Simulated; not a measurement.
**CmCl3: which magnetic order is lowest**

Wanted: the moments of CmCl3 and the energy of each order that was tried.

Calculated with an electronic-structure code; LDA with U = 3 eV on Cm f; plane-wave spin-polarised DFT, collinear, default PAW files, self-consistent single point.

In doubt: an open 5f shell, unless half filled, can sit in one of many states, so energies may not be the lowest and differences between runs may mislead.

### Step 1. The starting structure

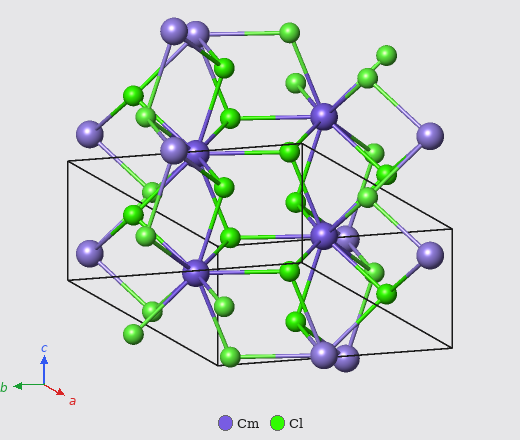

Start, viewed from a free direction; curium blue, chlorine green. 1×1×2 cells are drawn. Some periodic images of atoms are drawn too.

Structure file:

```cif
data_structure
_symmetry_space_group_name_H-M 'P 1'
_symmetry_Int_Tables_number 1
_cell_length_a 7.3743
_cell_length_b 7.3743
_cell_length_c 4.1850
_cell_angle_alpha 90.000
_cell_angle_beta 90.000
_cell_angle_gamma 120.000
_cell_volume 197.09
loop_
_atom_site_label
_atom_site_type_symbol
_atom_site_fract_x
_atom_site_fract_y
_atom_site_fract_z
_atom_site_occupancy
Cm1 Cm 0.33333 0.66667 0.25000 1
Cm2 Cm 0.66667 0.33333 0.75000 1
Cl3 Cl 0.38820 0.30180 0.25000 1
Cl4 Cl 0.08640 0.38820 0.75000 1
Cl5 Cl 0.69820 0.08640 0.25000 1
Cl6 Cl 0.61180 0.69820 0.75000 1
Cl7 Cl 0.91360 0.61180 0.25000 1
Cl8 Cl 0.30180 0.91360 0.75000 1
```

### Step 2. Start 1: ferro ++

The first start has every moment pointing the same way.

The input, input.yaml:

```yaml
crystal:
  lattice:
    - [7.3743, 0.0, 0.0]
    - [-3.68715, 6.3863311351, 0.0]
    - [0.0, 0.0, 4.185]
  atoms:
    - { symbol: Cm, position: [0.3333333333, 0.6666666667, 0.25], spin: 7.0 }
    - { symbol: Cm, position: [0.6666666667, 0.3333333333, 0.75], spin: 7.0 }
    - { symbol: Cl, position: [0.3882, 0.3018, 0.25] }
    - { symbol: Cl, position: [0.0864, 0.3882, 0.75] }
    - { symbol: Cl, position: [0.6982, 0.0864, 0.25] }
    - { symbol: Cl, position: [0.6118, 0.6982, 0.75] }
    - { symbol: Cl, position: [0.9136, 0.6118, 0.25] }
    - { symbol: Cl, position: [0.3018, 0.9136, 0.75] }
magnetization:
  spin_polarized: true
kpoints:
  mp_grid: { grid: [6, 6, 8] }
hamiltonian:
  xc: lda
  hubbard:
    sites: [{ species: Cm, l: f, u_eff: 3.0 }]
    projectors: ortho-atomic
scf:
  occupations: { method: fermi_dirac, width: 0.05 }
checkpoint:
  write: ground.run
  compress: false
  write_wavefunctions: false
  write_every: 100000
```

The run is started by

```bash
$ dft run input.yaml --threads 4 --pin off --max-ram 15360MiB --backend cpu --events-out ev --progress --plain --runs-dir out
```

Numbers of over 12 decimals in the logs are rounded to 6 here.

The program printed:

```text
Engine: dft, aarch64-unknown-linux-gnu
Pseudopotentials: kind: paw
Pseudopotential: Cm, paw, valence charge 18, recommended cutoff 420 eV (normal), Cm.paw
Pseudopotential: Cl, paw, valence charge 7, recommended cutoff 420 eV (normal), Cl.paw
Functional definition: SPW92
  exchange = slater_x
  correlation = pw_c
Crystal: 8 atoms, lattice volume = 197.091 Å³
Basis set: ecut = 420 eV, 3853 PW (Γ)
Bands: 56, of which v1, the nominal top of the filled ones, is band 39 counted from 1 (38 counted from 0)
Symmetry: 12 space group operations
Space group: P63/m (ITA 176), of the structure as read, at distance tolerance 5.8e-5 Å
Magnetic group: BNS 176.143 (UNI 1373), of the structure as read, at distance tolerance 5.8e-5 Å
k-points: 40 of 288
Non-local potential: Cm, projectors of the file, l = 0: 3, l = 1: 2, l = 2: 2, l = 3: 3
Non-local potential: Cl, projectors of the file, l = 0: 2, l = 1: 2, l = 2: 2
PAW form: soft (Blöchl's): semilocal exchange-correlation on the pseudo side does not see the compensation charge
PAW frozen core: Cm, regenerated for the run's functional, and the local potential with it (the file was generated under x = pbe(κ = 0.804, μ = 0.219515), c = pbe(β = 0.066725))
PAW frozen core: Cl, regenerated for the run's functional, and the local potential with it (the file was generated under x = pbe(κ = 0.804, μ = 0.219515), c = pbe(β = 0.066725))
PAW one-centre angular grid: Cm, 590 points (default); XC on 64 Gauss nodes
PAW one-centre angular grid: Cl, 110 points (default); XC on 64 Gauss nodes
Initial density: superposition of atomic densities (chi_scale 0.1, normalization cell, long waves kept (reshape's long-wave potential 0.17 eV rms))
Starting moments: Σ|m| = 14 μB on 2 of 8 sites
Initial wavefunctions: pseudopotential atomic-orbital guess
Functional: x = slater, c = lda
SCF iter   1: F=—  HF=-37852.296138 eV  |F-HF|=—  |Δ(HF+E_count)|=         —  Δρ=4.81e-2 (↑4.81e-2 ↓3.77e-2)  dr2=3.65e1  dr2_m=1.27e-1  M=14.000 μB ∫|m|=14.157 μB  β_m=0.30  ethr=3.10e-3  ⟨swp⟩=7.7  Hψ=17300  notcnv=0
Mixer restart at iter 1: flushing history
preconditioner: auto → Resta (q_TF=auto, 2.338 Å⁻¹)  ε∞=6.4  [insulator: Δε(μ)=0.882 eV  Ē_g=9.400 eV  σ=0.050 eV  W_gap=1.00  n_scr=44 (ndim 8)  ℏωp=21.8 eV  f_vac=0.077  D(μ)=0.00/eV (n_scr^D=0)  ε∞_Penn≈6.4]
spin=Collinear: Resta preconditioning applied to the charge; magnetization (m = ρ↑ − ρ↓) channel mixes plain (no charge-response kernel on spin).
SCF iter   2: F=—  HF=-37847.014789 eV  |F-HF|=—  |Δ(HF+E_count)|=    5.28e0  Δρ=2.27e-2 (↑2.27e-2 ↓1.76e-2)  dr2=9.20e0  dr2_m=4.19e-2  M=14.000 μB ∫|m|=14.057 μB  β_m=0.42  ethr=3.10e-3  ⟨swp⟩=3.0  Hψ=10557  notcnv=0  defer=190
SCF iter   3: F=—  HF=-37844.750086 eV  |F-HF|=—  |Δ(HF+E_count)|=    2.26e0  Δρ=6.14e-3 (↑6.14e-3 ↓5.65e-3)  dr2=8.64e-1  dr2_m=1.83e-3  M=14.000 μB ∫|m|=14.050 μB  β_m=0.62  ethr=3.10e-3  ⟨swp⟩=3.0  Hψ=10075  notcnv=0  defer=194
SCF iter   4: F=—  HF=-37844.555578 eV  |F-HF|=—  |Δ(HF+E_count)|=   1.95e-1  Δρ=3.45e-3 (↑2.57e-3 ↓3.45e-3)  dr2=9.97e-2  dr2_m=6.55e-4  M=14.000 μB ∫|m|=14.112 μB  β_m=0.81  ethr=1.11e-3  ⟨swp⟩=3.1  Hψ=9006  notcnv=0  defer=194
SCF iter   5: F=—  HF=-37844.596748 eV  |F-HF|=—  |Δ(HF+E_count)|=   4.12e-2  Δρ=1.09e-3 (↑6.43e-4 ↓1.09e-3)  dr2=9.22e-3  dr2_m=2.74e-4  M=14.000 μB ∫|m|=14.156 μB  β_m=0.91  ethr=1.28e-4  ⟨swp⟩=2.0  Hψ=8818  notcnv=0  defer=194
SCF iter   6: F=—  HF=-37844.599541 eV  |F-HF|=—  |Δ(HF+E_count)|=   2.79e-3  Δρ=4.18e-4 (↑4.18e-4 ↓2.15e-4)  dr2=1.33e-3  dr2_m=3.89e-5  M=14.000 μB ∫|m|=14.175 μB  β_m=0.93  ethr=1.18e-5  ⟨swp⟩=2.0  Hψ=8012  notcnv=0  defer=194
SCF iter   7: F=—  HF=-37844.599753 eV  |F-HF|=—  |Δ(HF+E_count)|=   2.12e-4  Δρ=1.39e-4 (↑1.03e-4 ↓1.39e-4)  dr2=2.57e-4  dr2_m=9.81e-6  M=14.000 μB ∫|m|=14.175 μB  β_m=0.96  ethr=1.70e-6  ⟨swp⟩=2.7  Hψ=8001  notcnv=0  defer=194
SCF iter   8: F=—  HF=-37844.599897 eV  |F-HF|=—  |Δ(HF+E_count)|=   1.44e-4  Δρ=2.92e-5 (↑2.92e-5 ↓2.84e-5)  dr2=2.15e-5  dr2_m=5.15e-8  M=14.000 μB ∫|m|=14.173 μB  β_m=0.98  ethr=3.30e-7  ⟨swp⟩=2.0  Hψ=6326  notcnv=0  defer=194
SCF iter   9: F=—  HF=-37844.599913 eV  |F-HF|=—  |Δ(HF+E_count)|=   1.65e-5  Δρ=1.27e-5 (↑1.27e-5 ↓9.37e-6)  dr2=1.17e-6  dr2_m=5.12e-8  M=14.000 μB ∫|m|=14.173 μB  β_m=0.99  ethr=2.76e-8  ⟨swp⟩=2.0  Hψ=6437  notcnv=0  defer=194
SCF iter  10: F=—  HF=-37844.599914 eV  |F-HF|=—  |Δ(HF+E_count)|=   7.07e-7  Δρ=2.32e-6 (↑2.32e-6 ↓1.79e-6)  dr2=3.73e-8  dr2_m=7.35e-10  M=14.000 μB ∫|m|=14.173 μB  β_m=1.00  ethr=1.50e-9  ⟨swp⟩=2.1  Hψ=6751  notcnv=0  defer=194
SCF iter  11: F=-37844.599914 eV  HF=-37844.599914 eV  |F-HF|=6.55e-11  |Δ(HF+E_count)|=   1.64e-8  Δρ=6.51e-7 (↑6.51e-7 ↓4.00e-7)  dr2=1.36e-9  dr2_m=2.47e-10  M=14.000 μB ∫|m|=14.173 μB  ethr=4.78e-11  ⟨swp⟩=1.0  Hψ=11852  notcnv=0
SCF 1 converged in 11 iterations: F = -37844.599914 eV  dr2 = 1.36e-9
  greatest PAW one-centre occupation: 0.994 electrons in one spin orbital (limit 2), on the Cm atom at site 1 (counted from 0), in its partial waves of l = 0
SCF converged after 11 iterations
Magnetization: 14.0000 μB (46.0000 up, 32.0000 down)
Absolute magnetization: 14.1730 μB (∫|ρ↑−ρ↓|, with the PAW one-centre terms)
Spin contamination: 0.0220 ħ² per cell (⟨S²⟩ above its minimum at these occupations)
Per-site moments (μB) at R_I (Å): [(6.755693, 1.179199), (6.755693, 1.179199), (-0.007629, 1.179199), (-0.007629, 1.179199), (-0.007629, 1.179199), (-0.007629, 1.179199), (-0.007629, 1.179199), (-0.007629, 1.179199)]
Free energy (F): -37844.599914 eV
Harris-Foulkes:  -37844.599914 eV  (|F-HF|=6.55e-11)
Internal energy: -37844.599914 eV  (E = F + TS)
E sigma→0 (E₀):  -37844.599914 eV
Fermi energy:    7.175391 eV
--- Per-component energies (eV) ---
  E_band       = -261.731388
  E_kinetic    = 1675.001106
  E_local      = -6547.049156  (includes V_loc(G=0)·N_el)
  E_nonlocal   = 1761.119749
  E_hartree    = 2470.123401
  E_xc         = -984.008372
  E_vxc        = -1111.436477  (∫ρ·V_xc dr)
  E_hubbard    = 0.375185  (on-site DFT+U / exact-exchange correction)
  E_vhub       = -20.580908  (the Hubbard potential's part of the band-sum identity)
  E_paw        = -30743.393168  (= ΣΔE_a)
  E_vpaw       = -959.031198  (= ΣTr[D̂ρ^β])
  E_aug_tail   = 0.000601  (compensation charges beyond the density's cutoff)
  E_ewald      = -5478.611177
  E_core_change = 1.841915  (= ΣΔE_core)
  E_smearing   = -0.000000  (= −TS)
  E_closure    = 0.000000  (closes the sum)
  Σ components = -37844.599914   (vs F -37844.599914, Δ=0.00e0)
Occupation matrices written to <dir>
```

Elapsed: 19 s, on 4 threads of Arm Neoverse V1, shared host; peak memory 1.1 GiB; 75 s of CPU time.

Reading the cycles: dr2 is the Hartree energy of the density residual (eV), the measure of convergence; HF is the Harris–Foulkes estimate of the energy, which meets the free energy F at convergence.

Site moment by atom:

| atom | site moment (μB) |
| --- | --- |
| Cm1 | 6.76 |
| Cm2 | 6.76 |
| Cl3 | -0.01 |
| Cl4 | -0.01 |
| Cl5 | -0.01 |
| Cl6 | -0.01 |
| Cl7 | -0.01 |
| Cl8 | -0.01 |

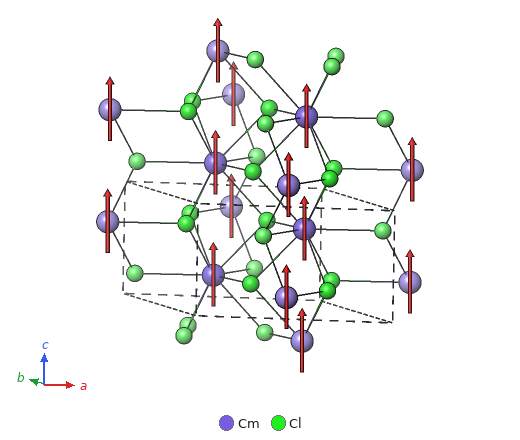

Site moment as arrows, the longest 6.76 μB. Up and down stand for the sign. Arrows give size and sign along the axis of quantisation, drawn up and down the page. 1×1×2 cells are drawn. Some periodic images of atoms are drawn too.

The run ends ferromagnetic, with moments up to 6.76 μB.

### Step 3. Order 2, typed as antiferro q=(0,0,1/2) +−+−

Wavevectors q are in fractions of the reciprocal vectors of the first cell as typed.

Opposed moments come next; the k mesh has the same density, so that energies compare.

The shells start from the occupation matrices of the lowest run so far, in the hope that the orders share one orbital state.

This order needs a doubled cell of 16 atoms.

The input, input.yaml:

```yaml
crystal:
  lattice:
    - [7.3743, 0.0, 0.0]
    - [-3.68715, 6.3863311351, 0.0]
    - [0.0, 0.0, 8.37]
  atoms:
    - { symbol: Cm, position: [0.3333333333, 0.6666666667, 0.125], spin: 7.0 }
    - { symbol: Cm, position: [0.3333333333, 0.6666666667, 0.625], spin: -7.0 }
    - { symbol: Cm, position: [0.6666666667, 0.3333333333, 0.375], spin: 7.0 }
    - { symbol: Cm, position: [0.6666666667, 0.3333333333, 0.875], spin: -7.0 }
    - { symbol: Cl, position: [0.3882, 0.3018, 0.125] }
    - { symbol: Cl, position: [0.3882, 0.3018, 0.625] }
    - { symbol: Cl, position: [0.0864, 0.3882, 0.375] }
    - { symbol: Cl, position: [0.0864, 0.3882, 0.875] }
    - { symbol: Cl, position: [0.6982, 0.0864, 0.125] }
    - { symbol: Cl, position: [0.6982, 0.0864, 0.625] }
    - { symbol: Cl, position: [0.6118, 0.6982, 0.375] }
    - { symbol: Cl, position: [0.6118, 0.6982, 0.875] }
    - { symbol: Cl, position: [0.9136, 0.6118, 0.125] }
    - { symbol: Cl, position: [0.9136, 0.6118, 0.625] }
    - { symbol: Cl, position: [0.3018, 0.9136, 0.375] }
    - { symbol: Cl, position: [0.3018, 0.9136, 0.875] }
magnetization:
  spin_polarized: true
kpoints:
  mp_grid: { grid: [6, 6, 4] }
hamiltonian:
  xc: lda
  hubbard:
    occupation_matrices:
      a0_more:
        matrix:
          - [0.998, 0.0, 0.0, 0.0, 0.0, 0.0, 0.0]
          - [0.0, 0.998, 0.0, 0.0, 0.0, 0.0, 0.0]
          - [0.0, 0.0, 0.998, 0.0, 0.0, 0.0, 0.0]
          - [0.0, 0.0, 0.0, 0.998, 0.0, 0.0, 0.0]
          - [0.0, 0.0, 0.0, 0.0, 0.998, 0.0, 0.0]
          - [0.0, 0.0, 0.0, 0.0, 0.0, 0.998, 0.0]
          - [0.0, 0.0, 0.0, 0.0, 0.0, 0.0, 0.998]
      a0_less:
        matrix:
          - [0.009, 0.0, 0.0, 0.0, 0.0, 0.0, 0.0]
          - [0.0, 0.0226, 0.0, 0.0, 0.0, 0.0, 0.0]
          - [0.0, 0.0, 0.0226, 0.0, 0.0, 0.0, 0.0]
          - [0.0, 0.0, 0.0, 0.0177, 0.0, 0.0, 0.0]
          - [0.0, 0.0, 0.0, 0.0, 0.0177, 0.0, 0.0]
          - [0.0, 0.0, 0.0, 0.0, 0.0, 0.0198, 0.0052]
          - [0.0, 0.0, 0.0, 0.0, 0.0, 0.0052, 0.0096]
      a1_more:
        matrix:
          - [0.998, 0.0, 0.0, 0.0, 0.0, 0.0, 0.0]
          - [0.0, 0.998, 0.0, 0.0, 0.0, 0.0, 0.0]
          - [0.0, 0.0, 0.998, 0.0, 0.0, 0.0, 0.0]
          - [0.0, 0.0, 0.0, 0.998, 0.0, 0.0, 0.0]
          - [0.0, 0.0, 0.0, 0.0, 0.998, 0.0, 0.0]
          - [0.0, 0.0, 0.0, 0.0, 0.0, 0.998, 0.0]
          - [0.0, 0.0, 0.0, 0.0, 0.0, 0.0, 0.998]
      a1_less:
        matrix:
          - [0.009, 0.0, 0.0, 0.0, 0.0, 0.0, 0.0]
          - [0.0, 0.0226, 0.0, 0.0, 0.0, 0.0, 0.0]
          - [0.0, 0.0, 0.0226, 0.0, 0.0, 0.0, 0.0]
          - [0.0, 0.0, 0.0, 0.0177, 0.0, 0.0, 0.0]
          - [0.0, 0.0, 0.0, 0.0, 0.0177, 0.0, 0.0]
          - [0.0, 0.0, 0.0, 0.0, 0.0, 0.0198, 0.0052]
          - [0.0, 0.0, 0.0, 0.0, 0.0, 0.0052, 0.0096]
    sites:
      - { site: 0, l: f, u_eff: 3.0, starting_ns: [{ spin: up, occupation_matrix: a0_more }, { spin: down, occupation_matrix: a0_less }] }
      - { site: 1, l: f, u_eff: 3.0, starting_ns: [{ spin: up, occupation_matrix: a0_less }, { spin: down, occupation_matrix: a0_more }] }
      - { site: 2, l: f, u_eff: 3.0, starting_ns: [{ spin: up, occupation_matrix: a1_more }, { spin: down, occupation_matrix: a1_less }] }
      - { site: 3, l: f, u_eff: 3.0, starting_ns: [{ spin: up, occupation_matrix: a1_less }, { spin: down, occupation_matrix: a1_more }] }
    projectors: ortho-atomic
scf:
  occupations: { method: fermi_dirac, width: 0.05 }
  lower_state_search: "off"
checkpoint:
  write: ground.run
  compress: false
  write_wavefunctions: false
  write_every: 100000
```

The program printed:

```text
[...]
Crystal: 16 atoms, lattice volume = 394.183 Å³
Basis set: ecut = 420 eV, 7731 PW (Γ)
Bands: 111, of which v1, the nominal top of the filled ones, is band 78 counted from 1 (77 counted from 0)
Symmetry: 6 space group operations
[...]
k-points: 30 of 144
[...]
Starting moments: Σ|m| = 28 μB on 4 of 16 sites
Starting magnetic order: antiferromagnet; a translation exchanges its spin sublattices: spin-degenerate at every k-point
[...]
SCF iter   1: F=—  HF=-75745.886767 eV  |F-HF|=—  |Δ(HF+E_count)|=         —  Δρ=3.29e-1 (↑3.29e-1 ↓3.29e-1)  dr2=1.78e3  dr2_m=1.56e2  M=0.000 μB ∫|m|=3.631 μB  β_m=0.30  ethr=3.10e-3  ⟨swp⟩=5.3  Hψ=11752  notcnv=0  defer=320
[...]
spin=Collinear: Kerker preconditioning applied to the charge; magnetization (m = ρ↑ − ρ↓) channel mixes plain (no charge-response kernel on spin).
SCF iter   2: F=—  HF=-75714.347463 eV  |F-HF|=—  |Δ(HF+E_count)|=    3.15e1  Δρ=9.83e-2 (↑9.83e-2 ↓9.83e-2)  dr2=9.70e1  dr2_m=9.59e0  M=0.000 μB ∫|m|=27.648 μB  β_m=1.00  ethr=3.10e-3  ⟨swp⟩=9.7  Hψ=11771  notcnv=0  defer=392
[...]
SCF iter   4: F=—  HF=-75687.610809 eV  |F-HF|=—  |Δ(HF+E_count)|=    7.54e0  Δρ=1.80e-2 (↑1.80e-2 ↓1.80e-2)  dr2=2.13e0  dr2_m=7.20e-1  M=0.000 μB ∫|m|=28.484 μB  β_m=0.30  ethr=3.10e-3  ⟨swp⟩=4.2  Hψ=8532  notcnv=0  defer=563
[...]
spin-set hold released at iteration 4 (site moments contracting): the magnetisation degrees of freedom join the quasi-Newton model from the next iteration; the mixer history was flushed
SCF iter   5: F=—  HF=-75688.425887 eV  |F-HF|=—  |Δ(HF+E_count)|=   8.15e-1  Δρ=1.28e-2 (↑1.28e-2 ↓1.28e-2)  dr2=8.91e-1  dr2_m=3.88e-1  M=0.000 μB ∫|m|=28.455 μB  β_m=0.65  ethr=1.36e-3  ⟨swp⟩=1.7  Hψ=4004  notcnv=0  defer=570
[...]
SCF iter  12: F=-75689.201650 eV  HF=-75689.201650 eV  |F-HF|=3.17e-9  |Δ(HF+E_count)|=   2.12e-7  Δρ=1.52e-6 (↑1.52e-6 ↓1.52e-6)  dr2=4.11e-8  dr2_m=6.19e-10  M=0.000 μB ∫|m|=28.325 μB  ethr=6.41e-11  ⟨swp⟩=11.4  Hψ=14651  notcnv=0
SCF 1 converged in 12 iterations: F = -75689.201650 eV  dr2 = 4.11e-8
[...]
SCF converged after 12 iterations
Magnetization: 0.0000 μB (78.0000 up, 78.0000 down)
Absolute magnetization: 28.3229 μB (∫|ρ↑−ρ↓|, with the PAW one-centre terms)
[...]
Per-site moments (μB) at R_I (Å): [(6.752665, 1.179199), (-6.752665, 1.179199), (6.752665, 1.179199), (-6.752665, 1.179199), (-0.00378822, 1.179199), (0.00378822, 1.179199), (-0.00378822, 1.179199), (0.00378822, 1.179199), (-0.00378822, 1.179199), (0.00378822, 1.179199), (-0.00378822, 1.179199), (0.00378822, 1.179199), (-0.00378822, 1.179199), (0.00378822, 1.179199), (-0.00378822, 1.179199), (0.00378822, 1.179199)]
Free energy (F): -75689.201650 eV
[...]
Internal energy: -75689.201650 eV  (E = F + TS)
E sigma→0 (E₀):  -75689.201650 eV
Fermi energy:    7.190729 eV
[...]
--- Specified on-site occupations, and those of the state reported ---
  electrons in the specified blocks: 28.4200 specified, 28.4453 found
  site 1 (l=f) ↓: largest change of an orbital's occupation 0.0015; electrons 6.9860 specified, 6.9914 found; spectral distance 0.0022
[...]
site 0 (l=f) ↑: largest change of an orbital's occupation 0.0015; electrons 6.9860 specified, 6.9914 found; spectral distance 0.0022
[...]
Occupation matrices written to <dir>
```

Run time: 33 s. Hardware: 4 threads; peak memory 2.6 GiB; 2.2 min of CPU time.

Site moment by atom:

```
atom  site moment (μB)
 Cm1              6.75
 Cm2             -6.75
 Cm3              6.75
 Cm4             -6.75
 Cl5              0.00
 Cl6              0.00
 Cl7              0.00
 Cl8              0.00
 Cl9              0.00
Cl10              0.00
Cl11              0.00
Cl12              0.00
Cl13              0.00
Cl14              0.00
Cl15              0.00
Cl16              0.00
```

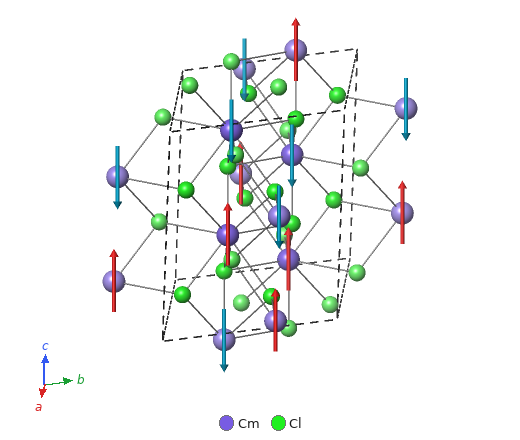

Site moment as arrows, the longest 6.75 μB. Up and down stand for the sign. Arrows give size and sign along the axis of quantisation, drawn up and down the page. The two directions have two colours. Some periodic images of atoms are drawn too.

The run ends antiferromagnetic, with moments up to 6.75 μB, 0.114 meV an atom below the first run in free energy.

[end of part 1 of 2]

[Logs and program files are shortened in this print: banners, set-up blocks, solver, clock and traceback lines can be left out without a mark of their own.]

[Logs are printed without paths, hosts, clocks, repeated set-up lines and the standing remarks that a program may print on its own settings, such as how far it seeks lower states.]

[Hosts, paths, dates, database ids (printed as entryN), source tags and the programs' standing remarks are cut or masked in the printed files.]

[Where a cell is said to come from a database of computed structures, the database is the Materials Project.]
